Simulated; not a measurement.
# CO on Rh (Rhodium) (111), part 2 of 4

This session takes Rh (Rhodium) and sets out to prepare the clean (111) slab, then compare the adsorption sites of CO.

DFT PBE+D3(BJ), scalar-relativistic, plane waves, PAW. The steps go on from the part before.

## (4) CO put at a top (Rh) site

The COD entry's cell or inner coordinates are ideal or old and differ from later refinements, so a difference from it is no clean test against experiment.

File input.yaml:

```yaml
crystal:
  lattice:
    - [5.3646373903, 0.0, 0.0]
    - [-1.3411593476, 2.3229561311, 0.0]
    - [0.0, 0.0, 26.7203121307]
  atoms:
    - { symbol: Rh, position: [0.3333333333, 0.3333333333, 0.3181100564] }
    - { symbol: Rh, position: [0.8333333333, 0.3333333333, 0.3181100564] }
    - { symbol: Rh, position: [0.6666666667, 0.6666666667, 0.4000740707] }
    - { symbol: Rh, position: [0.1666666667, 0.6666666667, 0.4000740707] }
    - { symbol: Rh, position: [-1.07e-08, -1.07e-08, 0.48062371] }
    - { symbol: Rh, position: [0.4999999893, -1.07e-08, 0.48062371] }
    - { symbol: Rh, position: [0.3333333109, 0.3333333109, 0.561968997] }
    - { symbol: Rh, position: [0.8333333109, 0.3333333109, 0.561968997] }
    - { symbol: C, position: [0.3333333109, 0.3333333109, 0.6458003531] }
    - { symbol: O, position: [0.3333333109, 0.3333333109, 0.6888387725] }
basis:
  ecutwfc: 420
kpoints:
  mp_grid: { grid: [6, 12, 1] }
hamiltonian:
  xc: pbe
  dispersion: d3bj
scf:
  occupations: { method: gaussian, width: 0.1 }
output:
  forces: true
  eigenvalues: true
relax:
  adjacent_minimum: "off"
  f_tol: 0.03
  max_steps: 70
  constraints: [{ sites: [0, 1, 2, 3] }]
efield:
  axis: 3
  dipole_correction: true
```

The run is started by

```
$ dft run input.yaml --threads 2 --pin off --max-ram 5120MiB --backend cpu --events-out ev --progress --plain --runs-dir out
```

What it wrote:

```text
Warning: RAYON_NUM_THREADS=2 ignored (pool sized by the plan → 2); use --threads N
Engine: dft, x86_64-unknown-linux-gnu
Pseudopotentials: kind: paw
Pseudopotential: Rh, paw, valence charge 17, recommended cutoff 420 eV (normal), Rh.paw
Pseudopotential: C, paw, valence charge 4, recommended cutoff 420 eV (normal), C.paw
Pseudopotential: O, paw, valence charge 6, recommended cutoff 420 eV (normal), O.paw
Functional definition: PBE
  parameter kappa = 0.804
  parameter beta = 0.06672455060314922
  exchange = pbe_x(kappa = kappa, mu = beta*pi^2/3)
  correlation = pbe_c(beta = beta)
Crystal: 10 atoms, lattice volume = 332.984 Å³
Basis set: ecut = 420 eV, 6523 PW (Γ), exchange–correlation on 72×36×360 points (8 copies of the dense FFT grid, shifted against one another)
Bands: 88, of which v1, the nominal top of the filled ones, is band 73 counted from 1 (72 counted from 0)
Symmetry: 2 space group operations
Space group: Pm (ITA 6), of the structure as read, at distance tolerance 6.9e-5 Å
k-points: 25 of 72 (time reversal used)
Non-local potential: Rh, projectors of the file, l = 0: 3, l = 1: 2, l = 2: 2, l = 3: 1
Non-local potential: C, projectors of the file, l = 0: 2, l = 1: 2, l = 2: 1
Non-local potential: O, projectors of the file, l = 0: 2, l = 1: 2, l = 2: 1
PAW form: soft (Blöchl's): semilocal exchange-correlation on the pseudo side does not see the compensation charge
PAW one-centre angular grid: Rh, 590 points (default); XC on 64 Gauss nodes
PAW one-centre angular grid: C, 110 points (default); XC on 64 Gauss nodes
PAW one-centre angular grid: O, 110 points (default); XC on 64 Gauss nodes
Initial density: superposition of atomic densities (neutral atoms: chi_scale 0, normalization atom), corrected by the library's trained network
Initial wavefunctions: pseudopotential atomic-orbital guess
Functional: x = pbe(κ = 0.804, μ = 0.2195149727645171), c = pbe(β = 0.06672455060314922)
SCF iter   1: F=—  HF=-52041.465508 eV  |F-HF|=—  |Δ(HF+E_count)|=         —  Δρ=8.53e-3  dr2=1.53e0  ethr=1.77e-3  p=0.007 e·Å  D=4.01e-3 V/Å  ΔV_dip=-0.11 eV  dr2_dipole=3.89e-1  V_vac-E_F(+/−)=4.90/5.00 eV  ⟨swp⟩=7.6  Hψ=9543  notcnv=0  defer=21
efield: sawtooth ramp at fractional position 0.9535 (placed from the atoms, in the widest stretch of the axis that holds none; the zero of the levels goes with the place), width 0.1000; the density the first Hamiltonian is built on has a dipole p = 0.007 e·Å; the dipole correction subtracts the counter field D = 4.01e-3 V/Å, which shifts the + side's vacuum level by -0.11 eV against the − side's; the planar-averaged density in the ramp window peaks in size at 5.4e-5 e/Å³
preconditioner: auto → LDOS  [metal: Δε(μ)=0.009 eV  Ē_g=6.353 eV  σ=0.100 eV  W_gap=0.05  n_scr=60 (ndim 8)  ℏωp=18.4 eV  f_vac=0.565  D(μ)=10.80/eV (n_scr^D=64)  β→1.0]
SCF iter   2: F=—  HF=-52041.448094 eV  |F-HF|=—  |Δ(HF+E_count)|=   1.74e-2  Δρ=4.37e-3  dr2=9.61e-2  ethr=1.05e-3  p=0.008 e·Å  D=4.38e-3 V/Å  ΔV_dip=-0.12 eV  dr2_dipole=1.56e-2  V_vac-E_F(+/−)=4.99/5.11 eV  ⟨swp⟩=2.0  Hψ=2732  notcnv=0  defer=103
SCF iter   3: F=—  HF=-52041.442517 eV  |F-HF|=—  |Δ(HF+E_count)|=   5.58e-3  Δρ=1.51e-3  dr2=1.70e-2  ethr=6.58e-5  p=0.010 e·Å  D=5.40e-3 V/Å  ΔV_dip=-0.14 eV  dr2_dipole=2.86e-3  V_vac-E_F(+/−)=4.99/5.14 eV  ⟨swp⟩=2.0  Hψ=3143  notcnv=0  defer=107
SCF iter   4: F=—  HF=-52041.440776 eV  |F-HF|=—  |Δ(HF+E_count)|=   1.74e-3  Δρ=4.67e-4  dr2=3.77e-3  ethr=1.17e-5  p=0.009 e·Å  D=4.83e-3 V/Å  ΔV_dip=-0.13 eV  dr2_dipole=1.04e-3  V_vac-E_F(+/−)=5.00/5.13 eV  ⟨swp⟩=2.9  Hψ=3187  notcnv=0  defer=107
SCF iter   5: F=—  HF=-52041.440633 eV  |F-HF|=—  |Δ(HF+E_count)|=   1.43e-4  Δρ=1.55e-4  dr2=1.96e-4  ethr=2.58e-6  p=0.009 e·Å  D=4.67e-3 V/Å  ΔV_dip=-0.12 eV  dr2_dipole=4.34e-5  V_vac-E_F(+/−)=5.01/5.13 eV  ⟨swp⟩=2.0  Hψ=2980  notcnv=0  defer=105
SCF iter   6: F=-52041.440669 eV  HF=-52041.440671 eV  |F-HF|=1.91e-6  |Δ(HF+E_count)|=   3.73e-5  Δρ=5.31e-5  dr2=1.48e-5  ethr=1.54e-8  p=0.008 e·Å  D=4.55e-3 V/Å  ΔV_dip=-0.12 eV  dr2_dipole=2.25e-6  V_vac-E_F(+/−)=5.01/5.13 eV  ⟨swp⟩=13.6  Hψ=10996  notcnv=0
SCF 1 converged in 6 iterations: F = -52041.440669 eV  dr2 = 1.48e-5
relax step   1: F+E_penalty+E_count = -52041.44066891 eV  Δ(F+E_penalty+E_count) = +0.000e0 eV  max|allowed force component| = 2.770e0 eV/Å  Δτ_max = 0.0000 Å  (6 SCF iters, dr2 threshold 2.25e-5 eV, accepted)
[... from here on, the SCF cycles and remarks between the steps are left out ...]
relax step   2: F+E_penalty+E_count = -52042.16744677 eV  Δ(F+E_penalty+E_count) = -7.268e-1 eV  max|allowed force component| = 2.120e0 eV/Å  Δτ_max = 0.1966 Å  (6 SCF iters, dr2 threshold 1.00e-4 eV, accepted)
relax step   3: F+E_penalty+E_count = -52041.48872956 eV  Δ(F+E_penalty+E_count) = +6.787e-1 eV  max|allowed force component| = 8.751e0 eV/Å  Δτ_max = 0.1947 Å  (7 SCF iters, dr2 threshold 1.00e-4 eV, rejected (line search))
relax step   4: F+E_penalty+E_count = -52042.10770252 eV  Δ(F+E_penalty+E_count) = +5.974e-2 eV  max|allowed force component| = 5.089e0 eV/Å  Δτ_max = 0.0753 Å  (10 SCF iters, rejected (line search))
relax step   5: F+E_penalty+E_count = -52042.25082457 eV  Δ(F+E_penalty+E_count) = -8.338e-2 eV  max|allowed force component| = 1.021e0 eV/Å  Δτ_max = 0.0369 Å  (9 SCF iters, accepted)
relax step   6: F+E_penalty+E_count = -52042.28020129 eV  Δ(F+E_penalty+E_count) = -2.938e-2 eV  max|allowed force component| = 7.172e-2 eV/Å  Δτ_max = 0.0436 Å  (5 SCF iters, dr2 threshold 1.00e-4 eV, accepted)
relax step   7: F+E_penalty+E_count = -52042.28057235 eV  Δ(F+E_penalty+E_count) = -3.711e-4 eV  max|allowed force component| = 4.381e-2 eV/Å  Δτ_max = 0.0216 Å  (7 SCF iters, accepted)
relax step   8: F+E_penalty+E_count = -52042.28071723 eV  Δ(F+E_penalty+E_count) = -1.449e-4 eV  max|allowed force component| = 7.763e-3 eV/Å  Δτ_max = 0.0184 Å  (7 SCF iters, accepted)
SCF converged after 7 iterations
Free energy (F): -52042.280717 eV
Harris-Foulkes:  -52042.280717 eV  (|F-HF|=1.03e-7)
Internal energy: -52042.227312 eV  (E = F + TS)
E sigma→0 (E₀):  -52042.254015 eV
Entropy (-TS):   -0.053405 eV (-5.341 meV/atom)
Fermi energy:    4.348696 eV
Dipole field:    D = -0.030441 V/Å  (p = -0.056018 e·Å, saw-weighted, corrected)
Work function:   Φ+ = 5.9315 eV   Φ− = 5.1181 eV
Levels:          The Fermi level and band energies are counted from a zero that moves with the ramp; work functions are not
--- Per-component energies (eV) ---
  E_band       = -3175.452145
  E_kinetic    = 4843.448078
  E_local      = -293333.341327  (includes V_loc(G=0)·N_el)
  E_nonlocal   = 2916.813557
  E_hartree    = 143495.204086
  E_xc         = -1891.388109
  E_vxc        = -2374.312415  (∫ρ·V_xc dr)
  E_paw        = -28953.616064  (= ΣΔE_a)
  E_vpaw       = -2212.853347  (= ΣTr[D̂ρ^β])
  E_aug_tail   = 0.009237  (compensation charges beyond the density's cutoff)
  E_efield     = 0.000853  (sawtooth field / dipole correction)
  E_vefield    = -5.612372  (∫n·V_field dr)
  E_ewald      = 120884.852202
  E_disp       = -4.209824  (pairwise vdW)
  E_smearing   = -0.053405  (= −TS)
  E_closure    = -0.000000  (closes the sum)
  Σ components = -52042.280717   (vs F -52042.280717, Δ=0.00e0)
--- Forces (eV/Å), atoms counted from 1 ---
  atom   1  Rh     0.02469939     0.01426020     0.19994868
  atom   2  Rh    -0.02706163    -0.01562404     0.19051780
  atom   3  Rh    -0.05537026    -0.03196803    -0.51712553
  atom   4  Rh     0.06076865     0.03508480     0.12812120
  atom   5  Rh    -0.00577151    -0.00333218     0.00526262
  atom   6  Rh    -0.00328813    -0.00189840    -0.00776274
  atom   7  Rh    -0.00072814    -0.00042039    -0.00120479
  atom   8  Rh     0.00690473     0.00398645     0.00341727
  atom   9  C     -0.00103666    -0.00059852     0.00047275
  atom  10  O      0.00091109     0.00052602    -0.00167352
  max |Σ_I F_I| component: 2.75e-5 eV/Å
--- Band table (eV; the first three rows and the last of 25) ---
  k-point 0: bands = ["-74.6158", "-74.5958", "-74.5177", "-74.5032", "-74.4242", "-74.0594", "-73.9789", "-73.9772", "-42.8238", "-42.7658", "-42.7216", "-42.6366", "-42.5449", "-42.4319", "-42.3211", "-42.3141", "-42.2560", "-42.2208", "-42.1941", "-42.1832", "-42.1531", "-42.1521", "-42.0619", "-42.0602", "-41.8311", "-41.8029", "-41.7765", "-41.7337", "-41.7212", "-41.7025", "-41.6898", "-41.6895", "-19.3372", "-5.6119", "-3.2452", "-2.7767", "-2.4084", "-1.9150", "-1.7264", "-1.5933", "-1.4581", "-1.3412", "-1.3100", "-0.9696", "-0.6960", "-0.5482", "-0.1969", "0.6736", "1.0156", "1.1767", "1.2643", "1.2687", "1.3747", "1.3839", "1.4346", "1.4992", "1.7358", "1.7676", "1.8992", "1.9048", "2.2839", "2.4847", "2.7070", "2.9288", "3.2154", "3.2759", "3.3632", "3.4420", "3.7335", "3.8603", "4.1242", "4.1799", "4.4465", "4.6276", "4.7383", "4.7896", "4.9357", "4.9905", "5.0904", "5.2719", "5.4296", "5.7283", "6.8816", "7.9953", "8.3656", "9.1401", "9.3715", "9.4941"]
[... 3 lines left out ...]
--- Relaxed structure (8 steps of the walk, 6 accepted, 0 SCFs on fresh bases) ---
  F+E_penalty+E_count = -52042.28071723 eV   max|allowed force component| = 7.763e-3 eV/Å
  atoms:
    - { symbol: Rh, position: [0.3333333333, 0.3333333333, 0.31811005639999995] }
    - { symbol: Rh, position: [0.8333333333, 0.3333333333, 0.31811005639999995] }
    - { symbol: Rh, position: [0.6666666667, 0.6666666666999999, 0.40007407069999995] }
    - { symbol: Rh, position: [0.1666666667, 0.6666666666999999, 0.40007407069999995] }
    - { symbol: Rh, position: [0.001679291067472777, 0.0016792910674727768, 0.48103872993671565] }
    - { symbol: Rh, position: [0.5027258489435753, 0.0027258489435753874, 0.4814488537450619] }
    - { symbol: Rh, position: [0.3315888508516639, 0.33158885085166384, 0.5680024269928154] }
    - { symbol: Rh, position: [0.8328694179373014, 0.3328694179373014, 0.5614579013358793] }
    - { symbol: C, position: [0.340595269077377, 0.340595269077377, 0.6364937133329966] }
    - { symbol: O, position: [0.34702016789731804, 0.347020167897318, 0.6796564140730452] }
```

Wall time 2.9 min (2 threads of Intel Xeon 6975P-C (Granite Rapids), shared host); peak memory 1 GiB.

The steps of the relaxation:

```
step  E - E(step 1) (eV/cell)  largest force component (eV/Å)
   1                   0.0000                          2.7699
   2                  -0.7268                          2.1199
   3                  -0.0481                          8.7512
   4                  -0.6670                          5.0894
   5                  -0.8102                          1.0212
   6                  -0.8395                          0.0717
   7                  -0.8399                          0.0438
   8                  -0.8400                          0.0078
```

Step 1 is the start. Steps 3, 4 were tried and not accepted.

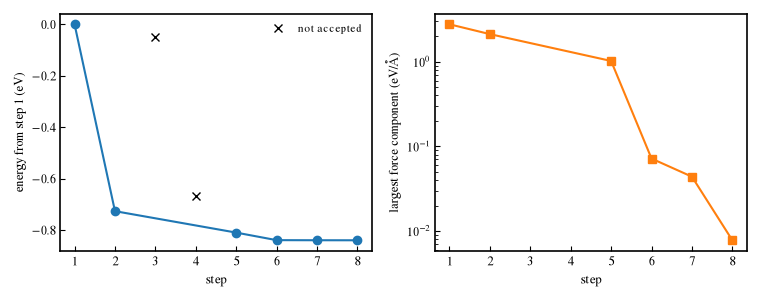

Energy and largest force along the relaxation.

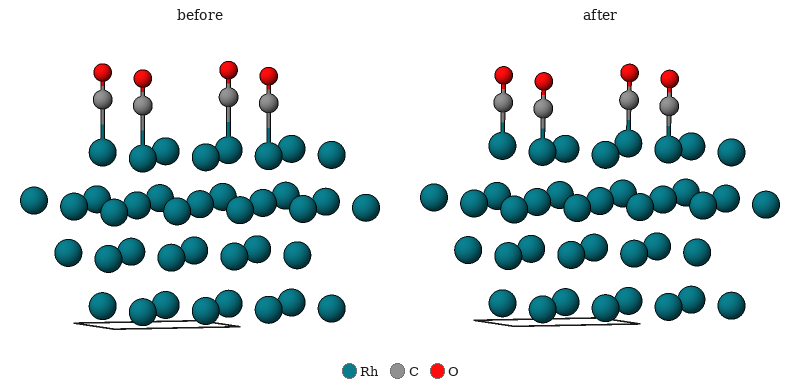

The structure before (left) and after (right) the relaxation, drawn at the same scale.

Read from this run: work function 5.93 eV (top face), 5.12 eV (bottom face); dipole along +c -0.056 e·Å per cell.

[end of part 2 of 4]
